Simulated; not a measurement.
# WH+ (septet): wave-function methods side by side, def2-TZVP

Aim: climb from Hartree-Fock through coupled cluster and multireference methods for WH+ (septet) at one geometry and basis, and see what each rung misses.

Program: an electronic-structure code, Gaussian basis. Level of theory: def2-TZVP, core rule «outside noble gas», up to 4 orbitals frozen. These are calculated values, not measurements.

The runs, in order: UHF; CCSD(T) on ROHF; CCSD(T) on UHF; CISD; CCSDT(Q) on ROHF; CCSDT(Q) on UHF; CASSCF and MRCISD+Q, 6 electrons in 7 orbitals; CASSCF and NEVPT2, 6 electrons in 7 orbitals; Full CI; Full CI in the symmetry of the determinant.

8 further runs of the same task are left out: 2 for a known fault of the program, 2 that didn't finish, 4 set aside as unsound or not needed.

**1. What is computed**

The geometry is a PBE0/def2-TZVP stationary point (not a proven minimum) of the parent state, kept for this charge and spin. No spin-orbit coupling is included. Elements past krypton take def2 core potentials.

2 atoms, charge 1, spin multiplicity 7.

Atoms are counted from 1 here; the program's logs count them from 0.

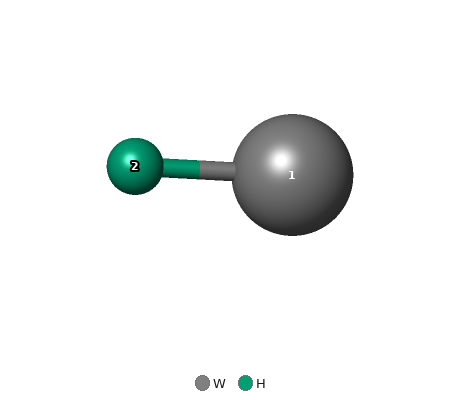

The geometry (tungsten grey, hydrogen teal); atoms are numbered from 1 in the order of the file.

In the tables R marks a restricted open-shell determinant and U an unrestricted one; 'valence' is the active space of 6 electrons in 7 orbitals; energies count from the table's Hartree-Fock row.

**2. UHF**

Contents of in.yaml:

```yaml
crystal:
  periodic: [false, false, false]
  atoms:
    - {symbol: W, position_ang: [0.000000, 0.000000, 0.000000]}
    - {symbol: H, position_ang: [0.000000, 0.000000, 1.689800]}
basis:
  gaussian: {orbitals: def2-TZVP}
total_charge: 1
magnetization: {spin_polarized: true, initial_magnetization: 6}
hamiltonian: {xc: hf}
output: {orbitals: {seedname: orbitals}}
```

On the command line:

```sh
$ dft run in.yaml --threads 1 --pin off --events-out ev --progress --plain --max-ram 2393MiB
```

The program printed:

```text
Functional definition: HF
  name "HF"
  cite "Fock, Z. Phys. 61, 126 (1930) doi:10.1007/BF01340294"
  parent pbe
  exchange = exact_x
  correlation = 0
424 factors; integrals over basis functions are off by at most 8.8e-4 eV
mean field evaluation 1: about -1810.6059 eV, gradient 1.6e1 eV
mean field evaluation 2: about -1810.6159 eV, gradient 1.6e1 eV
mean field evaluation 4: about -1811.9544 eV, gradient 1.4e0 eV
mean field evaluation 8: about -1811.9886 eV, gradient 7.9e-4 eV
mean field -1811.98854993 eV, -66.5893510000 hartree, gradient 1.9e-5 eV, S^2 12.004774; 0 other end points of the search recorded, 0 dependent functions left out
reference -1811.98854993 eV, -66.5893510000 hartree; 10, 4 occupied and 36, 42 virtual orbitals, 424 factors
Total energy: -1811.98854993 eV, -66.5893510000 hartree
```

Wall time 0.27 s (1 thread of Arm Neoverse V2, shared host).

From the report: ⟨S²⟩ of the determinant 12.005 (pure septet: 12.00).

**3. CCSD(T) on ROHF**

Contents of in.yaml:

```yaml
crystal:
  periodic: [false, false, false]
  atoms:
    - {symbol: W, position_ang: [0.000000, 0.000000, 0.000000]}
    - {symbol: H, position_ang: [0.000000, 0.000000, 1.689800]}
basis:
  gaussian: {orbitals: def2-TZVP}
total_charge: 1
magnetization: {spin_polarized: false, initial_magnetization: 6}
correlation: {method: ccsd_t, electrons: outside_noble_gas}
```

Same command.

The program printed:

```text
Functional definition: HF
  name "HF"
  cite "Fock, Z. Phys. 61, 126 (1930) doi:10.1007/BF01340294"
  parent pbe
  exchange = exact_x
  correlation = 0
424 factors; integrals over basis functions are off by at most 8.8e-4 eV
mean field evaluation 1: about -1810.5301 eV, gradient 1.8e1 eV
mean field evaluation 2: about -1810.5380 eV, gradient 1.8e1 eV
mean field evaluation 4: about -1811.8371 eV, gradient 2.2e0 eV
mean field evaluation 8: about -1811.8616 eV, gradient 8.2e-2 eV
mean field evaluation 16: about -1811.6474 eV, gradient 6.4e0 eV
mean field evaluation 32: about -1809.1426 eV, gradient 7.5e0 eV
mean field evaluation 64: about -1809.7481 eV, gradient 1.4e-1 eV
mean field -1811.86165318 eV, -66.5846876306 hartree, gradient 1.6e-6 eV, S^2 12.000000; 2 other end points of the search recorded, 0 dependent functions left out
mean field evaluation 96: about -1811.9854 eV, gradient 3.2e-1 eV
determinant -1811.86165318 eV, -66.5846876306 hartree, with singles and doubles -1813.43643568 eV, -66.6425598199 hartree
determinant -1809.74821013 eV, -66.5070200307 hartree, with singles and doubles -1811.08976357 eV, -66.5563212106 hartree
determinant -1809.37668755 eV, -66.4933668279 hartree, with singles and doubles -1810.69266219 eV, -66.5417280038 hartree
4 core orbitals not correlated: weight in the atoms' cores, before any rotation towards them, 0.998 or more for the frozen orbitals, at most 0.002 for the correlated occupied ones
reference -1811.86165318 eV, -66.5846876306 hartree; 6, 0 occupied and 36, 42 virtual orbitals, 424 factors
second order -1.33723897 eV of doubles, -0.00001794 eV of singles
cycle   1  -1.57715668 eV  change   -3.8e-2 eV  update   8.1e-3
cycle   2  -1.58003540 eV  change   -2.9e-3 eV  update   3.1e-3
cycle   3  -1.58100155 eV  change   -9.7e-4 eV  update   9.8e-4
cycle   4  -1.58123611 eV  change   -2.3e-4 eV  update   3.7e-4
cycle   5  -1.58123511 eV  change    1.0e-6 eV  update   1.1e-4
cycle   6  -1.58122723 eV  change    7.9e-6 eV  update   4.8e-5
cycle   7  -1.58122781 eV  change   -5.8e-7 eV  update   2.2e-5
cycle   8  -1.58123073 eV  change   -2.9e-6 eV  update   4.8e-6
perturbative correction -0.01323382 eV, -0.0004863337 hartree
Total energy: -1813.45611773 eV, -66.6432831220 hartree
```

Wall time 0.81 s (1 thread of Arm Neoverse V2, shared host).

From the report: correlation -1.5945 eV; T1 0.009; largest double amplitude 0.04.

**4. CCSD(T) on UHF**

Changes to in.yaml since step 3:

```diff
@@ -8,3 +8,3 @@
 total_charge: 1
-magnetization: {spin_polarized: false, initial_magnetization: 6}
+magnetization: {spin_polarized: true, initial_magnetization: 6}
 correlation: {method: ccsd_t, electrons: outside_noble_gas}
```

The command is unchanged.

The program printed:

```text
Functional definition: HF
  name "HF"
  cite "Fock, Z. Phys. 61, 126 (1930) doi:10.1007/BF01340294"
  parent pbe
  exchange = exact_x
  correlation = 0
424 factors; integrals over basis functions are off by at most 8.8e-4 eV
mean field evaluation 1: about -1810.6059 eV, gradient 1.6e1 eV
mean field evaluation 2: about -1810.6159 eV, gradient 1.6e1 eV
mean field evaluation 4: about -1811.9544 eV, gradient 1.4e0 eV
mean field evaluation 8: about -1811.9886 eV, gradient 7.9e-4 eV
mean field evaluation 16: about -1811.9481 eV, gradient 1.4e0 eV
mean field evaluation 32: about -1809.8625 eV, gradient 1.0e-4 eV
mean field evaluation 64: about -1809.8624 eV, gradient 7.5e-2 eV
mean field -1811.98854993 eV, -66.5893510000 hartree, gradient 1.9e-6 eV, S^2 12.004774; 3 other end points of the search recorded, 0 dependent functions left out
determinant -1811.98854993 eV, -66.5893510000 hartree, with singles and doubles -1813.55207536 eV, -66.6468094997 hartree
determinant -1809.86250129 eV, -66.5112201536 hartree, with singles and doubles -1811.19594256 eV, -66.5602232162 hartree
determinant -1809.56923079 eV, -66.5004426614 hartree, with singles and doubles -1810.96852723 eV, -66.5518658570 hartree
determinant -1809.49176145 eV, -66.4975957158 hartree, with singles and doubles -1810.79962919 eV, -66.5456589688 hartree
4 core orbitals not correlated: weight in the atoms' cores, before any rotation towards them, 0.998 or more for the frozen orbitals, at most 0.002 for the correlated occupied ones
reference -1811.98854993 eV, -66.5893510000 hartree; 6, 0 occupied and 36, 42 virtual orbitals, 424 factors
second order -1.32781161 eV of doubles, -0.00000000 eV of singles
cycle   1  -1.56589090 eV  change   -3.8e-2 eV  update   8.0e-3
cycle   2  -1.56874572 eV  change   -2.9e-3 eV  update   3.1e-3
cycle   3  -1.56969576 eV  change   -9.5e-4 eV  update   9.7e-4
cycle   4  -1.56992571 eV  change   -2.3e-4 eV  update   3.6e-4
cycle   5  -1.56992461 eV  change    1.1e-6 eV  update   1.1e-4
cycle   6  -1.56991704 eV  change    7.6e-6 eV  update   4.5e-5
cycle   7  -1.56991711 eV  change   -6.8e-8 eV  update   2.1e-5
cycle   8  -1.56991997 eV  change   -2.9e-6 eV  update   4.6e-6
perturbative correction -0.01292253 eV, -0.0004748941 hartree
Total energy: -1813.57139243 eV, -66.6475193890 hartree
```

It took 0.84 s on 1 thread of Arm Neoverse V2, shared host.

From the report: ⟨S²⟩ of the determinant 12.005 (pure septet: 12.00); correlation -1.5828 eV; T1 0.009; largest double amplitude 0.04.

**5. CISD**

Contents of in.yaml:

```yaml
crystal:
  periodic: [false, false, false]
  atoms:
    - {symbol: W, position_ang: [0.000000, 0.000000, 0.000000]}
    - {symbol: H, position_ang: [0.000000, 0.000000, 1.689800]}
basis:
  gaussian: {orbitals: def2-TZVP}
total_charge: 1
magnetization: {spin_polarized: false, initial_magnetization: 6}
correlation: {active_space: {ras: {orbitals: [0, 6, 36], electrons: 6, max_holes: 2, max_particles: 2}, fixed_orbitals: true}}
```

Same command.

The program printed:

```text
Functional definition: HF
  name "HF"
  cite "Fock, Z. Phys. 61, 126 (1930) doi:10.1007/BF01340294"
  parent pbe
  exchange = exact_x
  correlation = 0
424 factors; integrals over basis functions are off by at most 8.8e-4 eV
mean field evaluation 1: about -1810.5301 eV, gradient 1.8e1 eV
mean field evaluation 2: about -1810.5380 eV, gradient 1.8e1 eV
mean field evaluation 4: about -1811.8371 eV, gradient 2.2e0 eV
mean field evaluation 8: about -1811.8616 eV, gradient 8.2e-2 eV
mean field -1811.86165318 eV, -66.5846876306 hartree, gradient 1.6e-6 eV, S^2 12.000000; 0 other end points of the search recorded, 0 dependent functions left out
reference -1811.86165318 eV, -66.5846876306 hartree; 10, 4 occupied and 36, 42 virtual orbitals, 424 factors
state -1813.40958890 eV, -66.6415732189 hartree
Total energy: -1813.40958890 eV, -66.6415732189 hartree
```

Run time: 0.81 s. Hardware: 1 thread of Arm Neoverse V2, shared host.

From the report: 2,396 determinants.

**6. CCSDT(Q) on ROHF**

Changes to in.yaml since step 5:

```diff
@@ -9,2 +9,2 @@
 magnetization: {spin_polarized: false, initial_magnetization: 6}
-correlation: {active_space: {ras: {orbitals: [0, 6, 36], electrons: 6, max_holes: 2, max_particles: 2}, fixed_orbitals: true}}
+correlation: {method: ccsdt_q, electrons: outside_noble_gas}
```

Launched as before.

The program printed:

```text
Functional definition: HF
  name "HF"
  cite "Fock, Z. Phys. 61, 126 (1930) doi:10.1007/BF01340294"
  parent pbe
  exchange = exact_x
  correlation = 0
681 factors; integrals over basis functions are off by at most 1.6e-7 eV
mean field evaluation 1: about -1810.5301 eV, gradient 1.8e1 eV
mean field evaluation 2: about -1810.5380 eV, gradient 1.8e1 eV
mean field evaluation 4: about -1811.8371 eV, gradient 2.2e0 eV
mean field evaluation 8: about -1811.8616 eV, gradient 8.2e-2 eV
mean field evaluation 16: about -1811.6474 eV, gradient 6.4e0 eV
mean field evaluation 32: about -1809.1426 eV, gradient 7.5e0 eV
mean field evaluation 64: about -1809.7481 eV, gradient 1.4e-1 eV
mean field -1811.86166511 eV, -66.5846880690 hartree, gradient 1.6e-6 eV, S^2 12.000000; 2 other end points of the search recorded, 0 dependent functions left out
mean field evaluation 96: about -1810.6059 eV, gradient 1.6e1 eV
determinant -1811.86166511 eV, -66.5846880690 hartree, with singles and doubles -1813.43644389 eV, -66.6425601216 hartree
determinant -1809.74822445 eV, -66.5070205570 hartree, with singles and doubles -1811.08977335 eV, -66.5563215700 hartree
determinant -1809.37670158 eV, -66.4933673433 hartree, with singles and doubles -1810.69267288 eV, -66.5417283966 hartree
4 core orbitals not correlated: weight in the atoms' cores, before any rotation towards them, 0.998 or more for the frozen orbitals, at most 0.002 for the correlated occupied ones
reference -1811.86166511 eV, -66.5846880690 hartree; 6, 0 occupied and 36, 42 virtual orbitals, 681 factors
second order -1.33723607 eV of doubles, -0.00001794 eV of singles
cycle   1  -1.52838617 eV  change   -1.9e-1 eV  update   3.0e-2
cycle   2  -1.59302753 eV  change   -6.5e-2 eV  update   1.3e-2
cycle   3  -1.59770245 eV  change   -4.7e-3 eV  update   4.5e-3
cycle   4  -1.59748765 eV  change    2.1e-4 eV  update   1.7e-3
cycle   5  -1.59746600 eV  change    2.2e-5 eV  update   8.5e-4
cycle   6  -1.59783073 eV  change   -3.6e-4 eV  update   3.3e-4
cycle   7  -1.59773559 eV  change    9.5e-5 eV  update   1.2e-4
cycle   8  -1.59771865 eV  change    1.7e-5 eV  update   4.0e-5
cycle   9  -1.59772795 eV  change   -9.3e-6 eV  update   1.0e-5
cycle  10  -1.59772954 eV  change   -1.6e-6 eV  update   2.9e-6
cycle  11  -1.59772908 eV  change    4.6e-7 eV  update   1.0e-6
cycle  12  -1.59772908 eV  change   8.9e-10 eV  update   3.1e-7
perturbative correction -0.00070975 eV, -0.0000260830 hartree
Total energy: -1813.46010395 eV, -66.6434296128 hartree
```

Wall time 4.8 s (1 thread of Arm Neoverse V2, shared host).

From the report: correlation -1.5984 eV; T1 0.009; largest double amplitude 0.04.

(Continued in part 2 of 2.)
